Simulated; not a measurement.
# Surface bands of Sc(001)

A film of Sc (space group P6₃/mmc) with (001) faces, 6 atomic planes thick (a = 3.309 Å in the plane). Dots are coloured by the share of each state in the outer layers of the two faces and the vacuum beyond; lines join the levels by number. Computed with PBEsol (a plane-wave cutoff of 420 eV and 12 × 12 × 1 k-points). Zero is the Fermi level.

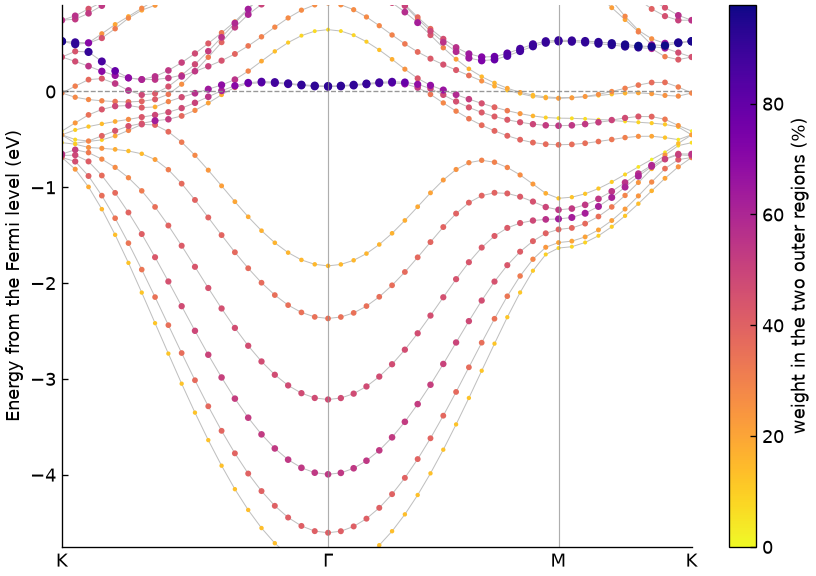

Of the levels at the labelled points, these lie mostly in the outer regions and hardly in the middle one:

```
point  energy (eV)  weight in the two outer regions (%)  weight in the middle region (%)
    K         0.52                                   95                                0
    Γ         0.05                                   91                                0
    M         0.52                                   91                                1
```

That is how surface states and resonances show up in a slab. For comparison, half of all levels shown have more than 39 % of their weight in the outer regions and more than 14 % in the middle one. In a film of 6 planes other surface states can reach the middle too and so miss this list.

Spin–orbit coupling is left out.

Cost of the run (SCF, states at listed k-points, fields at the nuclei and DOS, PBEsol, Sc, 6 atoms, k-mesh 12×12×1, cutoff 420 eV): 9.2 s of wall time on 4 threads of Arm Neoverse V2, shared host.
